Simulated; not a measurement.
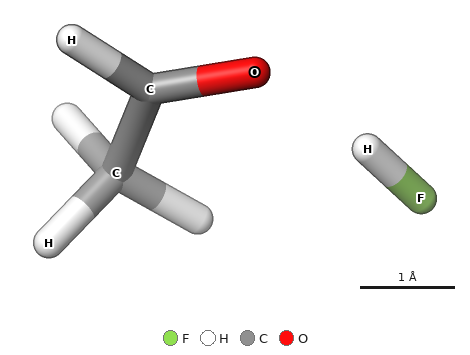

**Figure 1.** The structure as given in the input (stick view, seen at a tilt). Bond lengths as drawn: C–C 1.49 Å, C–H 1.09 to 1.11 Å, C–O 1.21 Å and F–H 0.95 Å.

# C2H5FO: single-point calculation

- system: C2H5FO
- method: RKS PBE0-D4/def2-TZVPPD

The geometry is a complex of two molecules. The geometry comes from this level: PBE0-D4/def2-TZVP.

## Input
```yaml
crystal:
  periodic: [false, false, false]
  atoms:
    - {symbol: F, position_ang: [0.896568, -0.843277, -2.259825]}
    - {symbol: H, position_ang: [0.916429, -0.075307, -1.706575]}
    - {symbol: C, position_ang: [-0.554023, -0.436590, 0.663949]}
    - {symbol: C, position_ang: [0.134870, 0.855133, 0.411867]}
    - {symbol: O, position_ang: [0.791024, 1.114370, -0.569724]}
    - {symbol: H, position_ang: [-0.396758, -1.142920, -0.149631]}
    - {symbol: H, position_ang: [-1.623000, -0.245700, 0.803882]}
    - {symbol: H, position_ang: [-0.190902, -0.853175, 1.609040]}
    - {symbol: H, position_ang: [0.025793, 1.627667, 1.197017]}
basis:
  gaussian: {orbitals: "def2-TZVPPD.json"}
hamiltonian: {xc: pbe0, dispersion: d4}
output: {orbitals: {seedname: orbitals}}
```

Launched with:
```bash
dft run in.yaml --threads 4 --pin off --events-out ev --progress --plain --max-ram 9574MiB
```

## The program's output
```
Functional definition: PBE0
  name "PBE0"
  cite "Adamo & Barone, J. Chem. Phys. 110, 6158 (1999) doi:10.1063/1.478522"
  cite "Perdew, Burke & Ernzerhof, Phys. Rev. Lett. 77, 3865 (1996) doi:10.1103/PhysRevLett.77.3865"
  parent pbe
  parameter a = 0.25
  parameter kappa = 0.804
  parameter beta = 0.06672455060314922
  exchange = (1 - a)*pbe_x(kappa = kappa, mu = beta*pi^2/3) + a*exact_x
  correlation = pbe_c(beta = beta)
1024 factors; their error is unknown
mean field evaluation 1: about -6909.0613 eV, gradient 5.9e1 eV
mean field evaluation 2: about -6905.5044 eV, gradient 7.5e1 eV
mean field evaluation 4: about -6915.1236 eV, gradient 3.9e0 eV
mean field evaluation 8: about -6915.1499 eV, gradient 2.6e-1 eV
mean field evaluation 16: about -6915.1543 eV, gradient 9.8e-5 eV
mean field -6915.15430877 eV, -254.1272335874 hartree, gradient 1.4e-5 eV, S^2 0.000000; 0 other end points of the search recorded, 0 dependent functions left out
reference -6915.15434837 eV, -254.1272350428 hartree; 17, 17 occupied and 222, 222 virtual orbitals, 1024 factors
Total energy: -6915.24168900 eV, -254.1304447516 hartree
```

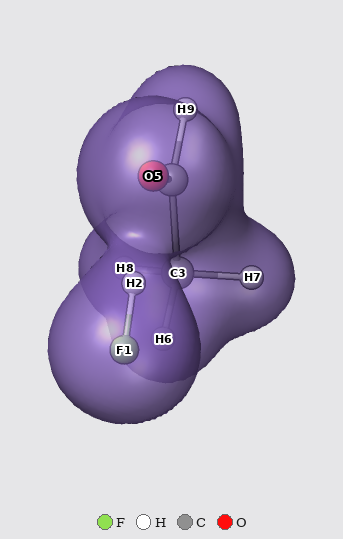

**Figure 2.** Isosurface of the electron density at 0.2 e/Å³ (purple), seen at an oblique angle. At this value the surface is in one piece. On the grid the lowest density along these lines, outside the cores, is 0.34 e/Å³ (O···H, 1.65 Å), 2.9 e/Å³ (C–O, 1.21 Å), 1.8 e/Å³ (C–C, 1.49 Å) and 2.3 e/Å³ (F–H, 0.95 Å).

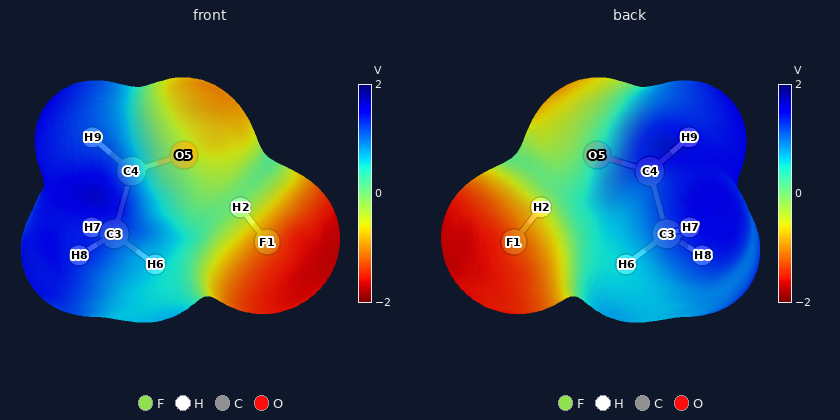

**Figure 3.** The electrostatic potential painted on the density surface at 0.002 e/bohr³, seen at a tilt and from behind; the colour scale runs from red (negative) to blue (positive).

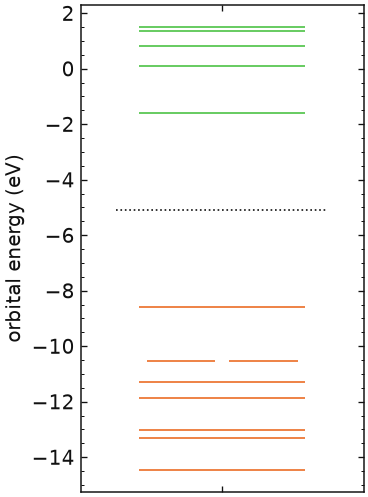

**Figure 4.** Orbital energies near the frontier; the dotted line parts filled from empty levels, and levels within 0.02 eV of each other stand side by side. Highest filled −8.58 eV, lowest empty −1.59 eV, 6.99 eV apart.

## Key numbers

```csv
quantity,value
outcome,converged
total energy,−6915.2417 eV
mean-field energy,−6915.1543 eV
dispersion energy,−0.0873 eV
SCF solution under orbital rotations,stable
HOMO,−8.58 eV
LUMO,−1.59 eV
hardware,"4 threads of Intel Xeon, 31 GiB of memory available, shared host"
wall time,1.6 s (CPU time 5.4 s)
peak memory,0.53 GiB
```
